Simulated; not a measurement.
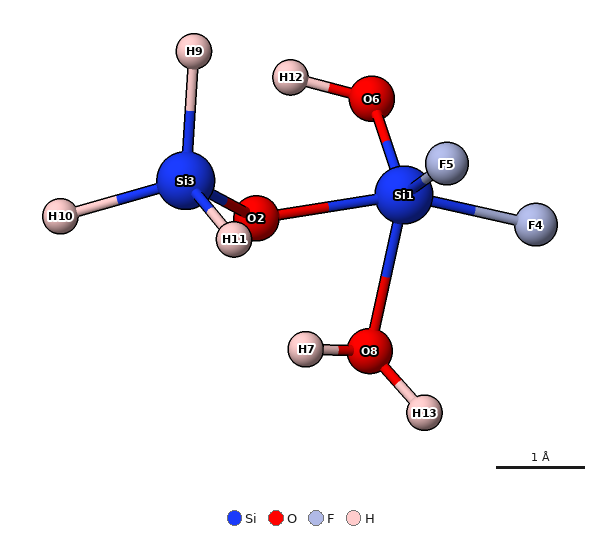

The input geometry (ball-and-stick view, seen at a tilt; atoms are numbered from 1 in the order of the input). Bond lengths as drawn: F–Si 1.60 to 1.63 Å, H–O 0.87 to 0.97 Å, H–Si 1.48 to 1.49 Å and O–Si 1.62 to 1.86 Å.

# Geometry relaxation of Si₂H₆O₃F₂ (part 1 of 2)

- system: Si₂H₆O₃F₂
- method: RKS PBE0-D4/def2-TZVP

The geometry is a transition state displaced along its imaginary mode. The reaction was set up to form Si1–O8 and O2–H7 and to break Si1–O2 and H7–O8 (atoms counted from 1 in the order of the input); sticks are drawn by distance alone. Figures and captions count atoms from 1; the log counts them from 0 in places.

Input file
```yaml
crystal:
  periodic: [false, false, false]
  atoms:
    - {symbol: Si, position_ang: [-0.015694, 0.516354, 1.086012]}
    - {symbol: O, position_ang: [-0.073728, 0.078088, -0.647844]}
    - {symbol: Si, position_ang: [-0.644935, -1.221855, -1.446236]}
    - {symbol: F, position_ang: [0.602226, 0.963160, 2.531284]}
    - {symbol: F, position_ang: [-0.267066, -1.000719, 1.532615]}
    - {symbol: O, position_ang: [-1.164671, 1.653150, 1.014920]}
    - {symbol: H, position_ang: [1.496145, 0.532761, -0.349999]}
    - {symbol: O, position_ang: [1.653466, 0.967259, 0.392574]}
    - {symbol: H, position_ang: [-2.071343, -1.401603, -1.085027]}
    - {symbol: H, position_ang: [-0.519277, -0.983275, -2.912736]}
    - {symbol: H, position_ang: [0.122400, -2.458111, -1.119219]}
    - {symbol: H, position_ang: [-1.580416, 1.667158, 0.151203]}
    - {symbol: H, position_ang: [2.462893, 0.687533, 0.852552]}
basis:
  gaussian: {orbitals: def2-TZVP}
hamiltonian: {xc: pbe0, dispersion: d4}
relax: {f_tol: 0.005, max_steps: 200}
```

Run on 4 CPU threads and a GPU, shared host.

Launched with:
```bash
dft run in.yaml --threads 4 --pin off --events-out ev --progress --plain --max-ram 41984MiB --backend cuda --devices 0, --max-vram 37GiB
```

The program's output
```
Functional definition: PBE0
  name "PBE0"
  cite "Adamo & Barone, J. Chem. Phys. 110, 6158 (1999) doi:10.1063/1.478522"
  cite "Perdew, Burke & Ernzerhof, Phys. Rev. Lett. 77, 3865 (1996) doi:10.1103/PhysRevLett.77.3865"
  parent pbe
  parameter a = 0.25
  parameter kappa = 0.804
  parameter beta = 0.06672455060314922
  exchange = (1 - a)*pbe_x(kappa = kappa, mu = beta*pi^2/3) + a*exact_x
  correlation = pbe_c(beta = beta)
1565 factors; their error is unknown
mean field evaluation 1: about -27409.9654 eV, gradient 9.0e1 eV
mean field evaluation 2: about -27396.9954 eV, gradient 1.3e2 eV
mean field evaluation 4: about -27421.5804 eV, gradient 6.0e0 eV
mean field evaluation 8: about -27421.7292 eV, gradient 4.0e-1 eV
mean field evaluation 16: about -27421.7293 eV, gradient 1.6e-5 eV
mean field -27421.72931494 eV, -1007.7299652082 hartree, gradient 1.6e-5 eV, S^2 0.000000; 0 other end points of the search recorded, 0 dependent functions left out
the calculation of the forces begins
reference -27421.72934846 eV, -1007.7299664401 hartree; 38, 38 occupied and 227, 227 virtual orbitals, 1565 factors
relax step   1: F+E_penalty+E_count = -27421.99911716 eV  Δ(F+E_penalty+E_count) = +0.000e0 eV  max|allowed force component| = 6.415e0 eV/Å  Δτ_max = 0.0000 Å  (28 SCF iters, accepted)
these checks for a lower state are left out or cut short: starts, cluster_reference, orbital_swaps, neighbouring_geometries, increment
1565 factors; their error is unknown
mean field -27422.16298324 eV, -1007.7459022244 hartree, gradient 2.0e-5 eV, S^2 0.000000; 0 other end points of the search recorded, 0 dependent functions left out
the calculation of the forces begins
reference -27422.16301701 eV, -1007.7459034653 hartree; 38, 38 occupied and 227, 227 virtual orbitals, 1565 factors
relax step   2: F+E_penalty+E_count = -27422.43146990 eV  Δ(F+E_penalty+E_count) = -4.324e-1 eV  max|allowed force component| = 1.030e0 eV/Å  Δτ_max = 0.1008 Å  (31 SCF iters, accepted)
[... from here on the SCF iterations and repeated set-up lines of each step are left out, up to the last step ...]
relax step   3: F+E_penalty+E_count = -27422.48537116 eV  Δ(F+E_penalty+E_count) = -5.390e-2 eV  max|allowed force component| = 4.150e-1 eV/Å  Δτ_max = 0.0820 Å  (30 SCF iters, accepted)
relax step   4: F+E_penalty+E_count = -27422.53527807 eV  Δ(F+E_penalty+E_count) = -4.991e-2 eV  max|allowed force component| = 1.021e0 eV/Å  Δτ_max = 0.1947 Å  (31 SCF iters, accepted)
relax step   5: F+E_penalty+E_count = -27422.56912167 eV  Δ(F+E_penalty+E_count) = -3.384e-2 eV  max|allowed force component| = 7.374e-1 eV/Å  Δτ_max = 0.2000 Å  (30 SCF iters, accepted)
relax step   6: F+E_penalty+E_count = -27422.38895529 eV  Δ(F+E_penalty+E_count) = +1.802e-1 eV  max|allowed force component| = 2.503e0 eV/Å  Δτ_max = 0.1896 Å  (36 SCF iters, rejected (line search))
relax step   7: F+E_penalty+E_count = -27422.60528065 eV  Δ(F+E_penalty+E_count) = -3.616e-2 eV  max|allowed force component| = 1.814e-1 eV/Å  Δτ_max = 0.0925 Å  (30 SCF iters, accepted)
relax step   8: F+E_penalty+E_count = -27422.63077274 eV  Δ(F+E_penalty+E_count) = -2.549e-2 eV  max|allowed force component| = 1.949e-1 eV/Å  Δτ_max = 0.1000 Å  (30 SCF iters, accepted)
relax step   9: F+E_penalty+E_count = -27422.64897572 eV  Δ(F+E_penalty+E_count) = -1.820e-2 eV  max|allowed force component| = 3.740e-1 eV/Å  Δτ_max = 0.0813 Å  (30 SCF iters, accepted)
relax step  10: F+E_penalty+E_count = -27422.70819639 eV  Δ(F+E_penalty+E_count) = -5.922e-2 eV  max|allowed force component| = 7.633e-1 eV/Å  Δτ_max = 0.1961 Å  (30 SCF iters, accepted)
relax step  11: F+E_penalty+E_count = -27422.77132514 eV  Δ(F+E_penalty+E_count) = -6.313e-2 eV  max|allowed force component| = 1.310e0 eV/Å  Δτ_max = 0.1941 Å  (31 SCF iters, accepted)
relax step  12: F+E_penalty+E_count = -27422.98024912 eV  Δ(F+E_penalty+E_count) = -2.089e-1 eV  max|allowed force component| = 9.007e-1 eV/Å  Δτ_max = 0.2000 Å  (36 SCF iters, accepted)
relax step  13: F+E_penalty+E_count = -27423.16139644 eV  Δ(F+E_penalty+E_count) = -1.811e-1 eV  max|allowed force component| = 4.775e-1 eV/Å  Δτ_max = 0.2000 Å  (35 SCF iters, accepted)
relax step  14: F+E_penalty+E_count = -27423.25284677 eV  Δ(F+E_penalty+E_count) = -9.145e-2 eV  max|allowed force component| = 4.326e-1 eV/Å  Δτ_max = 0.2000 Å  (36 SCF iters, accepted)
relax step  15: F+E_penalty+E_count = -27423.29013930 eV  Δ(F+E_penalty+E_count) = -3.729e-2 eV  max|allowed force component| = 5.558e-1 eV/Å  Δτ_max = 0.1999 Å  (29 SCF iters, accepted)
relax step  16: F+E_penalty+E_count = -27423.35710962 eV  Δ(F+E_penalty+E_count) = -6.697e-2 eV  max|allowed force component| = 3.172e-1 eV/Å  Δτ_max = 0.2000 Å  (29 SCF iters, accepted)
relax step  17: F+E_penalty+E_count = -27423.37440137 eV  Δ(F+E_penalty+E_count) = -1.729e-2 eV  max|allowed force component| = 1.142e0 eV/Å  Δτ_max = 0.1930 Å  (31 SCF iters, accepted)
relax step  18: F+E_penalty+E_count = -27423.40430805 eV  Δ(F+E_penalty+E_count) = -2.991e-2 eV  max|allowed force component| = 7.712e-1 eV/Å  Δτ_max = 0.1950 Å  (30 SCF iters, accepted)
relax step  19: F+E_penalty+E_count = -27423.43518170 eV  Δ(F+E_penalty+E_count) = -3.087e-2 eV  max|allowed force component| = 6.283e-1 eV/Å  Δτ_max = 0.1252 Å  (30 SCF iters, accepted)
relax step  20: F+E_penalty+E_count = -27423.46763861 eV  Δ(F+E_penalty+E_count) = -3.246e-2 eV  max|allowed force component| = 1.003e0 eV/Å  Δτ_max = 0.1937 Å  (29 SCF iters, accepted)
relax step  21: F+E_penalty+E_count = -27423.50799637 eV  Δ(F+E_penalty+E_count) = -4.036e-2 eV  max|allowed force component| = 4.654e-1 eV/Å  Δτ_max = 0.1483 Å  (30 SCF iters, accepted)
relax step  22: F+E_penalty+E_count = -27423.52240034 eV  Δ(F+E_penalty+E_count) = -1.440e-2 eV  max|allowed force component| = 4.307e-1 eV/Å  Δτ_max = 0.1140 Å  (30 SCF iters, accepted)
relax step  23: F+E_penalty+E_count = -27423.52926936 eV  Δ(F+E_penalty+E_count) = -6.869e-3 eV  max|allowed force component| = 1.730e-1 eV/Å  Δτ_max = 0.0580 Å  (31 SCF iters, accepted)
relax step  24: F+E_penalty+E_count = -27423.53030135 eV  Δ(F+E_penalty+E_count) = -1.032e-3 eV  max|allowed force component| = 1.356e-1 eV/Å  Δτ_max = 0.1196 Å  (30 SCF iters, accepted)
relax step  25: F+E_penalty+E_count = -27423.52907210 eV  Δ(F+E_penalty+E_count) = +1.229e-3 eV  max|allowed force component| = 2.539e-1 eV/Å  Δτ_max = 0.0876 Å  (30 SCF iters, rejected (line search))
relax step  26: F+E_penalty+E_count = -27423.53307516 eV  Δ(F+E_penalty+E_count) = -2.774e-3 eV  max|allowed force component| = 4.075e-2 eV/Å  Δτ_max = 0.0437 Å  (31 SCF iters, accepted)
relax step  27: F+E_penalty+E_count = -27423.53443109 eV  Δ(F+E_penalty+E_count) = -1.356e-3 eV  max|allowed force component| = 9.646e-2 eV/Å  Δτ_max = 0.0827 Å  (30 SCF iters, accepted)
relax step  28: F+E_penalty+E_count = -27423.53546813 eV  Δ(F+E_penalty+E_count) = -1.037e-3 eV  max|allowed force component| = 1.442e-1 eV/Å  Δτ_max = 0.0755 Å  (30 SCF iters, accepted)
relax step  29: F+E_penalty+E_count = -27423.53646934 eV  Δ(F+E_penalty+E_count) = -1.001e-3 eV  max|allowed force component| = 1.664e-1 eV/Å  Δτ_max = 0.0689 Å  (30 SCF iters, accepted)
relax step  30: F+E_penalty+E_count = -27423.53747563 eV  Δ(F+E_penalty+E_count) = -1.006e-3 eV  max|allowed force component| = 1.359e-1 eV/Å  Δτ_max = 0.0685 Å  (30 SCF iters, accepted)
relax step  31: F+E_penalty+E_count = -27423.53869160 eV  Δ(F+E_penalty+E_count) = -1.216e-3 eV  max|allowed force component| = 1.048e-1 eV/Å  Δτ_max = 0.0612 Å  (30 SCF iters, accepted)
relax step  32: F+E_penalty+E_count = -27423.53972029 eV  Δ(F+E_penalty+E_count) = -1.029e-3 eV  max|allowed force component| = 1.249e-1 eV/Å  Δτ_max = 0.0607 Å  (30 SCF iters, accepted)
relax step  33: F+E_penalty+E_count = -27423.54024860 eV  Δ(F+E_penalty+E_count) = -5.283e-4 eV  max|allowed force component| = 1.213e-1 eV/Å  Δτ_max = 0.0451 Å  (30 SCF iters, accepted)
relax step  34: F+E_penalty+E_count = -27423.54067113 eV  Δ(F+E_penalty+E_count) = -4.225e-4 eV  max|allowed force component| = 9.055e-2 eV/Å  Δτ_max = 0.0368 Å  (31 SCF iters, accepted)
relax step  35: F+E_penalty+E_count = -27423.54095375 eV  Δ(F+E_penalty+E_count) = -2.826e-4 eV  max|allowed force component| = 4.327e-2 eV/Å  Δτ_max = 0.0378 Å  (31 SCF iters, accepted)
relax step  36: F+E_penalty+E_count = -27423.54106800 eV  Δ(F+E_penalty+E_count) = -1.143e-4 eV  max|allowed force component| = 1.271e-2 eV/Å  Δτ_max = 0.0154 Å  (31 SCF iters, accepted)
relax step  37: F+E_penalty+E_count = -27423.54168210 eV  Δ(F+E_penalty+E_count) = -6.141e-4 eV  max|allowed force component| = 2.712e-2 eV/Å  Δτ_max = 0.0462 Å  (30 SCF iters, accepted)
relax step  38: F+E_penalty+E_count = -27423.53592590 eV  Δ(F+E_penalty+E_count) = +5.756e-3 eV  max|allowed force component| = 3.310e-1 eV/Å  Δτ_max = 0.1990 Å  (36 SCF iters, rejected (line search))
relax step  39: F+E_penalty+E_count = -27423.54175729 eV  Δ(F+E_penalty+E_count) = -7.519e-5 eV  max|allowed force component| = 7.332e-2 eV/Å  Δτ_max = 0.0361 Å  (30 SCF iters, accepted)
relax step  40: F+E_penalty+E_count = -27423.54253232 eV  Δ(F+E_penalty+E_count) = -7.750e-4 eV  max|allowed force component| = 1.013e-1 eV/Å  Δτ_max = 0.0979 Å  (29 SCF iters, accepted)
relax step  41: F+E_penalty+E_count = -27423.54321565 eV  Δ(F+E_penalty+E_count) = -6.833e-4 eV  max|allowed force component| = 4.217e-2 eV/Å  Δτ_max = 0.0186 Å  (31 SCF iters, accepted)
relax step  42: F+E_penalty+E_count = -27423.54382575 eV  Δ(F+E_penalty+E_count) = -6.101e-4 eV  max|allowed force component| = 7.192e-3 eV/Å  Δτ_max = 0.0377 Å  (30 SCF iters, accepted)
relax step  43: F+E_penalty+E_count = -27423.54264853 eV  Δ(F+E_penalty+E_count) = +1.177e-3 eV  max|allowed force component| = 2.422e-1 eV/Å  Δτ_max = 0.1241 Å  (29 SCF iters, rejected (line search))
relax step  44: F+E_penalty+E_count = -27423.54241365 eV  Δ(F+E_penalty+E_count) = +1.412e-3 eV  max|allowed force component| = 1.467e-1 eV/Å  Δτ_max = 0.0266 Å  (31 SCF iters, rejected (line search))
relax step  45: F+E_penalty+E_count = -27423.54401675 eV  Δ(F+E_penalty+E_count) = -1.910e-4 eV  max|allowed force component| = 1.152e-2 eV/Å  Δτ_max = 0.0130 Å  (31 SCF iters, accepted)
relax step  46: F+E_penalty+E_count = -27423.54360919 eV  Δ(F+E_penalty+E_count) = +4.076e-4 eV  max|allowed force component| = 1.746e-1 eV/Å  Δτ_max = 0.0995 Å  (29 SCF iters, rejected (line search))
relax step  47: F+E_penalty+E_count = -27423.49550289 eV  Δ(F+E_penalty+E_count) = +4.851e-2 eV  max|allowed force component| = 2.068e0 eV/Å  Δτ_max = 0.0303 Å  (31 SCF iters, rejected (line search))
relax step  48: F+E_penalty+E_count = -27423.54424230 eV  Δ(F+E_penalty+E_count) = -2.255e-4 eV  max|allowed force component| = 3.410e-3 eV/Å  Δτ_max = 0.0152 Å  (31 SCF iters, accepted)
relax step  49: F+E_penalty+E_count = -27423.54476556 eV  Δ(F+E_penalty+E_count) = -5.233e-4 eV  max|allowed force component| = 4.705e-2 eV/Å  Δτ_max = 0.0482 Å  (30 SCF iters, accepted)
relax step  50: F+E_penalty+E_count = -27423.54493019 eV  Δ(F+E_penalty+E_count) = -1.646e-4 eV  max|allowed force component| = 7.252e-2 eV/Å  Δτ_max = 0.0417 Å  (30 SCF iters, accepted)
relax step  51: F+E_penalty+E_count = -27423.54513547 eV  Δ(F+E_penalty+E_count) = -2.053e-4 eV  max|allowed force component| = 4.474e-2 eV/Å  Δτ_max = 0.0140 Å  (31 SCF iters, accepted)
relax step  52: F+E_penalty+E_count = -27423.54533520 eV  Δ(F+E_penalty+E_count) = -1.997e-4 eV  max|allowed force component| = 8.919e-3 eV/Å  Δτ_max = 0.0220 Å  (31 SCF iters, accepted)
relax step  53: F+E_penalty+E_count = -27423.54554091 eV  Δ(F+E_penalty+E_count) = -2.057e-4 eV  max|allowed force component| = 2.966e-2 eV/Å  Δτ_max = 0.0335 Å  (30 SCF iters, accepted)
relax step  54: F+E_penalty+E_count = -27423.54544177 eV  Δ(F+E_penalty+E_count) = +9.915e-5 eV  max|allowed force component| = 1.414e-1 eV/Å  Δτ_max = 0.1001 Å  (29 SCF iters, rejected (line search))
relax step  55: F+E_penalty+E_count = -27423.54579523 eV  Δ(F+E_penalty+E_count) = -2.543e-4 eV  max|allowed force component| = 3.668e-2 eV/Å  Δτ_max = 0.0491 Å  (30 SCF iters, accepted)
relax step  56: F+E_penalty+E_count = -27423.54598480 eV  Δ(F+E_penalty+E_count) = -1.896e-4 eV  max|allowed force component| = 7.082e-2 eV/Å  Δτ_max = 0.0583 Å  (30 SCF iters, accepted)
relax step  57: F+E_penalty+E_count = -27423.54626971 eV  Δ(F+E_penalty+E_count) = -2.849e-4 eV  max|allowed force component| = 6.556e-2 eV/Å  Δτ_max = 0.0408 Å  (31 SCF iters, accepted)
relax step  58: F+E_penalty+E_count = -27423.54558521 eV  Δ(F+E_penalty+E_count) = +6.845e-4 eV  max|allowed force component| = 2.771e-1 eV/Å  Δτ_max = 0.1668 Å  (30 SCF iters, rejected (line search))
relax step  59: F+E_penalty+E_count = -27423.54696264 eV  Δ(F+E_penalty+E_count) = -6.929e-4 eV  max|allowed force component| = 5.042e-2 eV/Å  Δτ_max = 0.0817 Å  (30 SCF iters, accepted)
relax step  60: F+E_penalty+E_count = -27423.54725415 eV  Δ(F+E_penalty+E_count) = -2.915e-4 eV  max|allowed force component| = 1.427e-1 eV/Å  Δτ_max = 0.0966 Å  (30 SCF iters, accepted)
relax step  61: F+E_penalty+E_count = -27423.54775274 eV  Δ(F+E_penalty+E_count) = -4.986e-4 eV  max|allowed force component| = 7.515e-2 eV/Å  Δτ_max = 0.0162 Å  (32 SCF iters, accepted)
relax step  62: F+E_penalty+E_count = -27423.54827886 eV  Δ(F+E_penalty+E_count) = -5.261e-4 eV  max|allowed force component| = 4.562e-2 eV/Å  Δτ_max = 0.0321 Å  (31 SCF iters, accepted)
relax step  63: F+E_penalty+E_count = -27423.54914247 eV  Δ(F+E_penalty+E_count) = -8.636e-4 eV  max|allowed force component| = 5.544e-2 eV/Å  Δτ_max = 0.0942 Å  (30 SCF iters, accepted)
relax step  64: F+E_penalty+E_count = -27423.54823091 eV  Δ(F+E_penalty+E_count) = +9.116e-4 eV  max|allowed force component| = 2.829e-1 eV/Å  Δτ_max = 0.1321 Å  (30 SCF iters, rejected (line search))
relax step  65: F+E_penalty+E_count = -27423.54981123 eV  Δ(F+E_penalty+E_count) = -6.688e-4 eV  max|allowed force component| = 5.337e-2 eV/Å  Δτ_max = 0.0643 Å  (30 SCF iters, accepted)
relax step  66: F+E_penalty+E_count = -27423.55014810 eV  Δ(F+E_penalty+E_count) = -3.369e-4 eV  max|allowed force component| = 1.045e-1 eV/Å  Δτ_max = 0.0672 Å  (30 SCF iters, accepted)
relax step  67: F+E_penalty+E_count = -27423.55038884 eV  Δ(F+E_penalty+E_count) = -2.407e-4 eV  max|allowed force component| = 5.101e-2 eV/Å  Δτ_max = 0.0150 Å  (31 SCF iters, accepted)
relax step  68: F+E_penalty+E_count = -27423.55069587 eV  Δ(F+E_penalty+E_count) = -3.070e-4 eV  max|allowed force component| = 1.329e-2 eV/Å  Δτ_max = 0.0144 Å  (31 SCF iters, accepted)
relax step  69: F+E_penalty+E_count = -27423.55102916 eV  Δ(F+E_penalty+E_count) = -3.333e-4 eV  max|allowed force component| = 3.966e-2 eV/Å  Δτ_max = 0.0352 Å  (30 SCF iters, accepted)
relax step  70: F+E_penalty+E_count = -27423.55126848 eV  Δ(F+E_penalty+E_count) = -2.393e-4 eV  max|allowed force component| = 3.892e-2 eV/Å  Δτ_max = 0.0463 Å  (30 SCF iters, accepted)
relax step  71: F+E_penalty+E_count = -27423.55139478 eV  Δ(F+E_penalty+E_count) = -1.263e-4 eV  max|allowed force component| = 2.806e-2 eV/Å  Δτ_max = 0.0091 Å  (31 SCF iters, accepted)
relax step  72: F+E_penalty+E_count = -27423.55149535 eV  Δ(F+E_penalty+E_count) = -1.006e-4 eV  max|allowed force component| = 1.764e-2 eV/Å  Δτ_max = 0.0173 Å  (31 SCF iters, accepted)
relax step  73: F+E_penalty+E_count = -27423.55154584 eV  Δ(F+E_penalty+E_count) = -5.049e-5 eV  max|allowed force component| = 1.331e-2 eV/Å  Δτ_max = 0.0135 Å  (31 SCF iters, accepted)
relax step  74: F+E_penalty+E_count = -27423.55157382 eV  Δ(F+E_penalty+E_count) = -2.798e-5 eV  max|allowed force component| = 8.021e-3 eV/Å  Δτ_max = 0.0189 Å  (31 SCF iters, accepted)
relax step  75: F+E_penalty+E_count = -27423.55159506 eV  Δ(F+E_penalty+E_count) = -2.124e-5 eV  max|allowed force component| = 6.940e-3 eV/Å  Δτ_max = 0.0031 Å  (33 SCF iters, accepted)
relax step  76: F+E_penalty+E_count = -27423.55161175 eV  Δ(F+E_penalty+E_count) = -1.669e-5 eV  max|allowed force component| = 5.954e-3 eV/Å  Δτ_max = 0.0041 Å  (32 SCF iters, accepted)
relax step  77: F+E_penalty+E_count = -27423.55163725 eV  Δ(F+E_penalty+E_count) = -2.550e-5 eV  max|allowed force component| = 9.813e-3 eV/Å  Δτ_max = 0.0117 Å  (31 SCF iters, accepted)
relax step  78: F+E_penalty+E_count = -27423.55166160 eV  Δ(F+E_penalty+E_count) = -2.435e-5 eV  max|allowed force component| = 1.404e-2 eV/Å  Δτ_max = 0.0147 Å  (31 SCF iters, accepted)
relax step  79: F+E_penalty+E_count = -27423.55168377 eV  Δ(F+E_penalty+E_count) = -2.217e-5 eV  max|allowed force component| = 1.145e-2 eV/Å  Δτ_max = 0.0134 Å  (31 SCF iters, accepted)
relax step  80: F+E_penalty+E_count = -27423.55169973 eV  Δ(F+E_penalty+E_count) = -1.596e-5 eV  max|allowed force component| = 9.170e-3 eV/Å  Δτ_max = 0.0068 Å  (32 SCF iters, accepted)
```

Cost: the PBE0-D4/def2-TZVP run behind this (13 atoms in its input) took 2.8 min of wall time on one NVIDIA H100 GPU, with 4 threads of AMD EPYC 7R13. The machine and GPU were shared with other jobs. The program was a development build.
